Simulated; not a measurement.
# MnF2: geometry relaxation (part 1 of 2)

MnF2 (P4₂/mnm, 6 atoms in the cell), computed with DFT r2SCAN, scalar-relativistic, plane waves, PAW, spin-polarised.

The structure derives from an entry of the Crystallography Open Database. It belongs to a series of runs on one base structure; here: volume 13.305 Å³/atom. Figures and captions count atoms from 1; the log counts them from 0 in places.

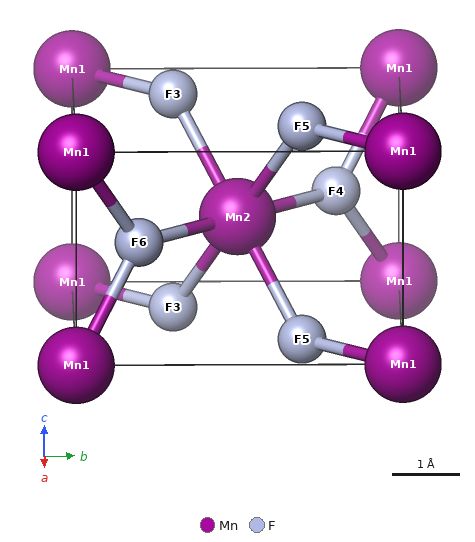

Fig. 1: The starting structure (ball-and-stick view of the cell of the calculation, seen at an oblique angle; atoms are numbered from 1 in the order of the input). An atom can appear more than once, as a periodic image. Near neighbours in the periodic cell (some may lie outside the picture): Mn has 6 F at 2.12 to 2.14 Å; F has 3 Mn at 2.12 to 2.14 Å.

## The input
```yaml
crystal:
  lattice:
    - [4.9108336221, 0.0, 0.0]
    - [0.0, 4.9108336221, 0.0]
    - [0.0, 0.0, 3.3103156317]
  atoms:
    - { symbol: Mn, position: [0.0, 0.0, 0.0], spin: 4.71 }
    - { symbol: Mn, position: [0.5, 0.5, 0.5], spin: 4.71 }
    - { symbol: F, position: [0.3051902314, 0.3051902314, 0.0] }
    - { symbol: F, position: [0.1948097686, 0.8051902314, 0.5] }
    - { symbol: F, position: [0.6948097686, 0.6948097686, 0.0] }
    - { symbol: F, position: [0.8051902314, 0.1948097686, 0.5] }
basis:
  ecutwfc: 500
  ecutrho_ratio: 4
kpoints:
  mp_grid: { grid: [6, 6, 8] }
hamiltonian:
  xc: r2scan
scf:
  occupations: { method: gaussian, width: 0.05 }
output:
  forces: true
  stress: true
  eigenvalues: true
  populations: true
magnetization:
  spin_polarized: true
relax:
  f_tol: 0.01
  max_steps: 40
  cell: { stress_tol: 0.1, fix: [volume] }
```

Command:
```bash
dft run input.yaml --threads 4 --pin off --max-ram 7168MiB --backend cpu --events-out ev --progress --plain --runs-dir out
```

## Log
```
Engine: dft, x86_64-unknown-linux-gnu
Pseudopotentials: kind: paw
Pseudopotential: Mn, paw, valence charge 15, recommended cutoff 500 eV (meta_gga), Mn.paw
Pseudopotential: F, paw, valence charge 7, recommended cutoff 500 eV (meta_gga), F.paw
Functional definition: r2SCAN
  parameter k0 = 0.174
  parameter k1 = 0.065
  parameter a1 = 4.9479
  exchange = r2scan_x(k0 = k0, k1 = k1, a1 = a1)
  correlation = r2scan_c
Crystal: 6 atoms, lattice volume = 79.833 Å³
Basis set: ecut = 500 eV, 1981 PW (Γ), exchange–correlation on 144×144×100 points (64 copies of the dense FFT grid, shifted against one another)
Bands: 41, of which v1, the nominal top of the filled ones, is band 29 counted from 1 (28 counted from 0)
Symmetry: 16 space group operations
Space group: P42/mnm (ITA 136), of the structure as read, at distance tolerance 4.3e-5 Å
Magnetic group: BNS 136.495 (UNI 1155), of the structure as read, at distance tolerance 4.3e-5 Å
k-points: 50 of 288
Non-local potential: Mn, projectors of the file, l = 0: 3, l = 1: 2, l = 2: 3, l = 3: 1
Non-local potential: F, projectors of the file, l = 0: 2, l = 1: 2, l = 2: 1
PAW form: soft (Blöchl's): semilocal exchange-correlation on the pseudo side does not see the compensation charge
PAW frozen core: Mn, regenerated for the run's functional (the file was generated under x = pbe(κ = 0.804, μ = 0.2195149727645171), c = pbe(β = 0.06672455060314922))
PAW frozen core: F, regenerated for the run's functional (the file was generated under x = pbe(κ = 0.804, μ = 0.2195149727645171), c = pbe(β = 0.06672455060314922))
PAW one-centre angular grid: Mn, 590 points (default); XC on 160 Gauss nodes
PAW one-centre angular grid: F, 302 points (default); XC on 160 Gauss nodes
Initial density: superposition of atomic densities (chi_scale 0.1, normalization cell, long waves kept (reshape's long-wave potential 0.02 eV rms))
Starting moments: Σ|m| = 9.42 μB on 2 of 6 sites
Initial wavefunctions: pseudopotential atomic-orbital guess
Functional: x = r2scan, c = r2scan; τ floored in thin density (d = 2e-4 eV/Å³)
SCF iter   1: F=—  HF=-11063.676312 eV  |F-HF|=—  |Δ(HF+E_count)|=         —  Δρ=1.52e-1 (↑1.52e-1 ↓1.32e-1)  dr2=5.17e1  dr2_τ=1.26e-1  dr2_m=1.16e0  M=10.000 μB ∫|m|=10.000 μB  β_m=1.00  ethr=3.10e-3  ⟨swp⟩=5.9  Hψ=15222  notcnv=0  defer=9
Mixer restart at iter 1: flushing history
preconditioner: auto → Resta (q_TF=auto, 2.587 Å⁻¹)  ε∞=4.8  [insulator: Δε(μ)=0.631 eV  Ē_g=13.868 eV  σ=0.050 eV  W_gap=1.00  n_scr=22 (ndim 8)  ℏωp=26.9 eV  f_vac=0.069  D(μ)=0.00/eV (n_scr^D=0)  ε∞_Penn≈4.8]
spin=Collinear: Resta preconditioning applied to the charge; magnetization (m = ρ↑ − ρ↓) channel mixes plain (no charge-response kernel on spin).
SCF iter   2: F=—  HF=-11054.459403 eV  |F-HF|=—  |Δ(HF+E_count)|=    9.22e0  Δρ=5.81e-2 (↑5.81e-2 ↓3.91e-2)  dr2=8.01e0  dr2_τ=1.60e-1  dr2_m=1.23e-1  M=10.000 μB ∫|m|=10.003 μB  β_m=1.00  ethr=3.10e-3  ⟨swp⟩=3.5  Hψ=9393  notcnv=0  defer=448  κ⁻¹=1.0e0(r=1)
SCF iter   3: F=—  HF=-11052.740725 eV  |F-HF|=—  |Δ(HF+E_count)|=    1.72e0  Δρ=2.58e-2 (↑1.68e-2 ↓2.58e-2)  dr2=1.52e0  dr2_τ=1.29e-2  dr2_m=6.68e-2  M=10.000 μB ∫|m|=10.009 μB  β_m=1.00  ethr=3.10e-3  ⟨swp⟩=2.7  Hψ=8559  notcnv=0  defer=448  κ⁻¹=3.4e-2(r=2)
SCF iter   4: F=—  HF=-11052.698756 eV  |F-HF|=—  |Δ(HF+E_count)|=   4.20e-2  Δρ=1.23e-2 (↑1.13e-2 ↓1.23e-2)  dr2=4.12e-1  dr2_τ=4.53e-3  dr2_m=7.56e-4  M=10.000 μB ∫|m|=10.007 μB  β_m=1.00  ethr=2.62e-3  ⟨swp⟩=2.2  Hψ=7174  notcnv=0  defer=416  κ⁻¹=1.1e-2(r=3)
SCF iter   5: F=—  HF=-11052.656551 eV  |F-HF|=—  |Δ(HF+E_count)|=   4.22e-2  Δρ=8.28e-3 (↑5.89e-3 ↓8.28e-3)  dr2=1.01e-1  dr2_τ=2.67e-3  dr2_m=2.60e-3  M=10.000 μB ∫|m|=10.005 μB  β_m=1.00  ethr=7.10e-4  ⟨swp⟩=2.9  Hψ=8047  notcnv=0  defer=416  κ⁻¹=1.1e-3(r=4)
SCF iter   6: F=—  HF=-11052.703472 eV  |F-HF|=—  |Δ(HF+E_count)|=         —  Δρ=3.47e-3 (↑3.47e-3 ↓2.67e-3)  dr2=1.92e-2  dr2_τ=4.62e-4  dr2_m=2.99e-4  M=10.000 μB ∫|m|=10.004 μB  β_m=1.00  ethr=1.75e-4  ⟨swp⟩=2.5  Hψ=7671  notcnv=0  defer=416
Mixer restart at iter 6: flushing history
SCF iter   7: F=—  HF=-11052.705042 eV  |F-HF|=—  |Δ(HF+E_count)|=   1.57e-3  Δρ=2.43e-3 (↑2.43e-3 ↓2.25e-3)  dr2=1.28e-2  dr2_τ=2.84e-4  dr2_m=1.62e-5  M=10.000 μB ∫|m|=10.004 μB  β_m=1.00  ethr=3.32e-5  ⟨swp⟩=1.5  Hψ=4616  notcnv=0  defer=416  κ⁻¹=1.0e0(r=1)
SCF iter   8: F=—  HF=-11052.708317 eV  |F-HF|=—  |Δ(HF+E_count)|=   3.27e-3  Δρ=1.07e-3 (↑8.14e-4 ↓1.07e-3)  dr2=2.98e-3  dr2_τ=6.02e-5  dr2_m=2.44e-5  M=10.000 μB ∫|m|=10.003 μB  β_m=1.00  ethr=2.20e-5  ⟨swp⟩=1.5  Hψ=4663  notcnv=0  defer=416  κ⁻¹=6.3e-2(r=2)
SCF iter   9: F=—  HF=-11052.708913 eV  |F-HF|=—  |Δ(HF+E_count)|=   5.97e-4  Δρ=3.97e-4 (↑3.97e-4 ↓3.58e-4)  dr2=3.26e-4  dr2_τ=5.85e-6  dr2_m=1.31e-6  M=10.000 μB ∫|m|=10.003 μB  β_m=1.00  ethr=5.14e-6  ⟨swp⟩=2.0  Hψ=6592  notcnv=0  defer=416  κ⁻¹=4.6e-3(r=3)
SCF iter  10: F=—  HF=-11052.709087 eV  |F-HF|=—  |Δ(HF+E_count)|=   1.74e-4  Δρ=2.80e-4 (↑2.80e-4 ↓2.76e-4)  dr2=1.88e-4  dr2_τ=2.77e-6  dr2_m=1.78e-7  M=10.000 μB ∫|m|=10.003 μB  β_m=1.00  ethr=5.62e-7  ⟨swp⟩=1.0  Hψ=4100  notcnv=0  defer=416  κ⁻¹=1.9e-3(r=4)
SCF iter  11: F=—  HF=-11052.709178 eV  |F-HF|=—  |Δ(HF+E_count)|=   9.13e-5  Δρ=5.20e-5 (↑4.49e-5 ↓5.20e-5)  dr2=5.36e-6  dr2_τ=1.41e-7  dr2_m=7.39e-8  M=10.000 μB ∫|m|=10.003 μB  β_m=1.00  ethr=3.24e-7  ⟨swp⟩=2.1  Hψ=6842  notcnv=0  defer=416  κ⁻¹=2.3e-4(r=5)
SCF iter  12: F=—  HF=-11052.709180 eV  |F-HF|=—  |Δ(HF+E_count)|=   1.86e-6  Δρ=4.30e-5 (↑4.17e-5 ↓4.30e-5)  dr2=2.16e-6  dr2_τ=1.00e-7  dr2_m=6.25e-9  M=10.000 μB ∫|m|=10.003 μB  β_m=1.00  ethr=9.25e-9  ⟨swp⟩=1.5  Hψ=4608  notcnv=0  defer=416  κ⁻¹=5.7e-5(r=6)
SCF iter  13: F=—  HF=-11052.709191 eV  |F-HF|=—  |Δ(HF+E_count)|=   1.04e-5  Δρ=1.16e-5 (↑1.16e-5 ↓9.38e-6)  dr2=3.26e-7  dr2_τ=3.52e-9  dr2_m=6.97e-9  M=10.000 μB ∫|m|=10.003 μB  β_m=1.00  ethr=3.72e-9  ⟨swp⟩=2.0  Hψ=7000  notcnv=0  defer=416  κ⁻¹=4.6e-6(r=7)
SCF iter  14: F=—  HF=-11052.709191 eV  |F-HF|=—  |Δ(HF+E_count)|=   1.51e-7  Δρ=6.05e-6 (↑6.01e-6 ↓6.05e-6)  dr2=1.37e-7  dr2_τ=1.16e-9  dr2_m=1.84e-10  M=10.000 μB ∫|m|=10.003 μB  β_m=1.00  ethr=5.62e-10  ⟨swp⟩=2.5  Hψ=6700  notcnv=0  defer=416  κ⁻¹=1.2e-6(r=8)
SCF iter  15: F=-11052.709191 eV  HF=-11052.709191 eV  |F-HF|=5.43e-9  |Δ(HF+E_count)|=   8.95e-8  Δρ=2.06e-6 (↑2.06e-6 ↓8.33e-7)  dr2=1.92e-9  dr2_τ=8.12e-11  dr2_m=7.86e-10  M=10.000 μB ∫|m|=10.003 μB  ethr=1.72e-10  ⟨swp⟩=10.1  Hψ=17866  notcnv=0
SCF 1 converged in 15 iterations: F = -11052.709191 eV  dr2 = 1.92e-9
  greatest PAW one-centre occupation: 1.007 electrons in one spin orbital (limit 2), on the Mn atom at site 1 (counted from 0), in its partial waves of l = 1
relax step   1: F+E_penalty+E_count = -11052.70919104 eV  Δ(F+E_penalty+E_count) = +0.000e0 eV  max|allowed force component| = 3.634e-3 eV/Å  Δτ_max = 0.0000 Å  P = -1.420 GPa  Ω = 79.833 Å³  fix = [volume]  reactions: volume -1.420 GPa  (15 SCF iters, dr2 threshold 1.00e-7 eV, accepted)
Basis set: ecut = 500 eV, 1989 PW (Γ), exchange–correlation on 144×144×100 points (64 copies of the dense FFT grid, shifted against one another)
Initial density: handed on by an earlier stage of this run
Starting moments: Σ|m| = 9.42 μB on 2 of 6 sites; this step starts from the density that it was given
Initial wavefunctions: those handed on with the density
iter 1 solved again at ethr=1.52e-8 eV; its pass at ethr=3.10e-3 eV (dr2=8.81e-6 eV) is discarded
SCF iter   1: F=—  HF=-11052.709178 eV  |F-HF|=—  |Δ(HF+E_count)|=         —  Δρ=1.13e-4 (↑9.70e-5 ↓1.13e-4)  dr2=1.03e-5  dr2_τ=5.89e-5  dr2_m=1.56e-6  M=10.000 μB ∫|m|=10.003 μB  β_m=1.00  ethr=1.52e-8  ⟨swp⟩=3.2  Hψ=19502  notcnv=0
preconditioner: auto → Resta (q_TF=auto, 2.587 Å⁻¹)  ε∞=3.9  [insulator: Δε(μ)=1.823 eV  Ē_g=15.834 eV  σ=0.050 eV  W_gap=1.00  n_scr=22 (ndim 8)  ℏωp=26.9 eV  f_vac=0.173  D(μ)=0.00/eV (n_scr^D=0)  ε∞_Penn≈3.9]
spin=Collinear: Resta preconditioning applied to the charge; magnetization (m = ρ↑ − ρ↓) channel mixes plain (no charge-response kernel on spin).
SCF iter   2: F=—  HF=-11052.709271 eV  |F-HF|=—  |Δ(HF+E_count)|=   9.36e-5  Δρ=6.37e-5 (↑6.01e-5 ↓6.37e-5)  dr2=3.79e-6  dr2_τ=1.82e-7  dr2_m=2.41e-8  M=10.000 μB ∫|m|=10.003 μB  β_m=1.00  ethr=1.52e-8  ⟨swp⟩=2.0  Hψ=7000  notcnv=0  κ⁻¹=1.0e0(r=1)
SCF iter   3: F=—  HF=-11052.709272 eV  |F-HF|=—  |Δ(HF+E_count)|=   1.02e-6  Δρ=3.93e-5 (↑3.93e-5 ↓3.91e-5)  dr2=1.54e-6  dr2_τ=6.89e-8  dr2_m=1.50e-9  M=10.000 μB ∫|m|=10.003 μB  β_m=1.00  ethr=6.53e-9  ⟨swp⟩=1.0  Hψ=4100  notcnv=0  κ⁻¹=9.3e-3(r=2)
SCF iter   4: F=—  HF=-11052.709273 eV  |F-HF|=—  |Δ(HF+E_count)|=   1.07e-6  Δρ=6.91e-6 (↑6.91e-6 ↓6.43e-6)  dr2=5.58e-8  dr2_τ=2.90e-9  dr2_m=1.61e-9  M=10.000 μB ∫|m|=10.003 μB  β_m=1.00  ethr=2.66e-9  ⟨swp⟩=2.1  Hψ=6623  notcnv=0  κ⁻¹=6.5e-4(r=3)
SCF iter   5: F=-11052.709274 eV  HF=-11052.709274 eV  |F-HF|=1.95e-8  |Δ(HF+E_count)|=   8.49e-8  Δρ=4.14e-6 (↑3.98e-6 ↓4.14e-6)  dr2=2.34e-8  dr2_τ=1.17e-9  dr2_m=1.47e-10  M=10.000 μB ∫|m|=10.003 μB  ethr=9.62e-11  ⟨swp⟩=2.0  Hψ=12370  notcnv=0
SCF 2 converged in 5 iterations: F = -11052.709274 eV  dr2 = 2.34e-8
relax step   2: F+E_penalty+E_count = -11052.70927355 eV  Δ(F+E_penalty+E_count) = -8.251e-5 eV  max|allowed force component| = 5.782e-3 eV/Å  Δτ_max = 0.0008 Å  P = -1.438 GPa  Ω = 79.833 Å³  energy of the carried Pulay correction = -3.754e-6 eV  fix = [volume]  reactions: volume -1.438 GPa  (5 SCF iters, dr2 threshold 7.04e-8 eV, accepted)
Initial wavefunctions: pseudopotential atomic-orbital guess (no wavefunctions were taken with the density)
iter 1 solved again at ethr=9.20e-8 eV; its pass at ethr=3.10e-3 eV (dr2=5.34e-5 eV) is discarded
SCF iter   1: F=—  HF=-11052.709289 eV  |F-HF|=—  |Δ(HF+E_count)|=         —  Δρ=1.73e-5 (↑1.73e-5 ↓1.64e-5)  dr2=3.96e-8  dr2_τ=4.56e-9  dr2_m=1.43e-9  M=10.000 μB ∫|m|=10.003 μB  β_m=1.00  ethr=9.20e-8  ⟨swp⟩=3.0  Hψ=26364  notcnv=0
preconditioner: auto → Resta (q_TF=auto, 2.587 Å⁻¹)  ε∞=3.9  [insulator: Δε(μ)=1.823 eV  Ē_g=15.835 eV  σ=0.050 eV  W_gap=1.00  n_scr=22 (ndim 8)  ℏωp=26.9 eV  f_vac=0.173  D(μ)=0.00/eV (n_scr^D=0)  ε∞_Penn≈3.9]
spin=Collinear: Resta preconditioning applied to the charge; magnetization (m = ρ↑ − ρ↓) channel mixes plain (no charge-response kernel on spin).
SCF iter   2: F=—  HF=-11052.709290 eV  |F-HF|=—  |Δ(HF+E_count)|=   6.24e-7  Δρ=1.20e-5 (↑1.20e-5 ↓1.18e-5)  dr2=2.38e-8  dr2_τ=8.79e-8  dr2_m=8.08e-10  M=10.000 μB ∫|m|=10.003 μB  β_m=1.00  ethr=6.82e-11  ⟨swp⟩=2.0  Hψ=7004  notcnv=0  κ⁻¹=1.0e0(r=1)
SCF iter   3: F=—  HF=-11052.709288 eV  |F-HF|=—  |Δ(HF+E_count)|=   1.35e-6  Δρ=9.98e-6 (↑9.98e-6 ↓9.93e-6)  dr2=1.72e-8  dr2_τ=6.19e-8  dr2_m=1.50e-10  M=10.000 μB ∫|m|=10.003 μB  β_m=1.00  ethr=4.10e-11  ⟨swp⟩=1.3  Hψ=4193  notcnv=0  κ⁻¹=2.1e-2(r=2)
SCF iter   4: F=—  HF=-11052.709285 eV  |F-HF|=—  |Δ(HF+E_count)|=   3.16e-6  Δρ=8.73e-7 (↑8.73e-7 ↓6.26e-7)  dr2=7.42e-10  dr2_τ=2.95e-11  dr2_m=4.79e-11  M=10.000 μB ∫|m|=10.003 μB  β_m=1.00  ethr=2.97e-11  ⟨swp⟩=2.0  Hψ=6600  notcnv=0  κ⁻¹=2.9e-3(r=3)
SCF iter   5: F=—  HF=-11052.709285 eV  |F-HF|=—  |Δ(HF+E_count)|=   1.94e-8  Δρ=8.55e-7 (↑8.55e-7 ↓8.32e-7)  dr2=3.25e-10  dr2_τ=3.68e-10  dr2_m=2.23e-12  M=10.000 μB ∫|m|=10.003 μB  β_m=1.00  ethr=1.28e-12  ⟨swp⟩=2.0  Hψ=6053  notcnv=0  κ⁻¹=5.9e-4(r=4)
SCF iter   6: F=-11052.709285 eV  HF=-11052.709285 eV  |F-HF|=3.83e-9  |Δ(HF+E_count)|=   1.50e-8  Δρ=3.58e-7 (↑3.58e-7 ↓3.58e-7)  dr2=6.04e-11  dr2_τ=7.45e-11  dr2_m=5.67e-13  M=10.000 μB ∫|m|=10.003 μB  ethr=1.00e-12  ⟨swp⟩=4.0  Hψ=10679  notcnv=0
SCF 3 converged in 6 iterations: F = -11052.709285 eV  dr2 = 6.04e-11
  greatest PAW one-centre occupation: 1.007 electrons in one spin orbital (limit 2), on the Mn atom at site 0 (counted from 0), in its partial waves of l = 1
relax step   3: F+E_penalty+E_count = -11052.70928510 eV  Δ(F+E_penalty+E_count) = -1.156e-5 eV  max|allowed force component| = 5.760e-3 eV/Å  Δτ_max = 0.0000 Å  P = -1.438 GPa  Ω = 79.833 Å³  fix = [volume]  reactions: volume -1.438 GPa  stress off target by 9.30e-2 GPa on what of the cell is left free  SCF on the basis re-selected at this cell (its energy is not comparable with the rows above)  (6 SCF iters)
```

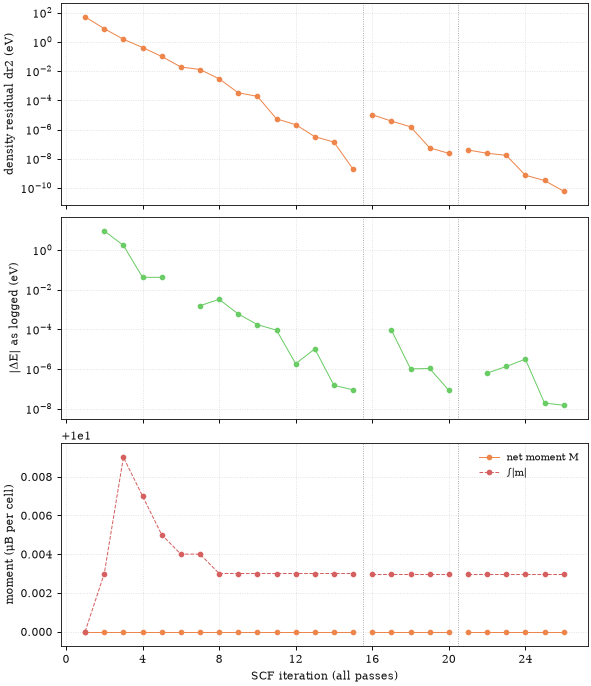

Fig. 2: Convergence of the self-consistent field: density residual dr2, size of the energy change and magnetic moment against the SCF iteration. The dotted lines part the SCF passes of the relaxation: geometry steps, rejected trials and re-solves on a re-selected basis. The passes take 15, 5 and 6 iterations. The net moment stays at 10.0 μB per cell.

The r2SCAN fixed-volume relaxation behind this (6 atoms in its input) needed 23 s of wall time on 4 threads of Intel Xeon Platinum 8488C (Sapphire Rapids), with a peak memory of 0.8 GiB. The host was shared with other jobs. The program was a development build.
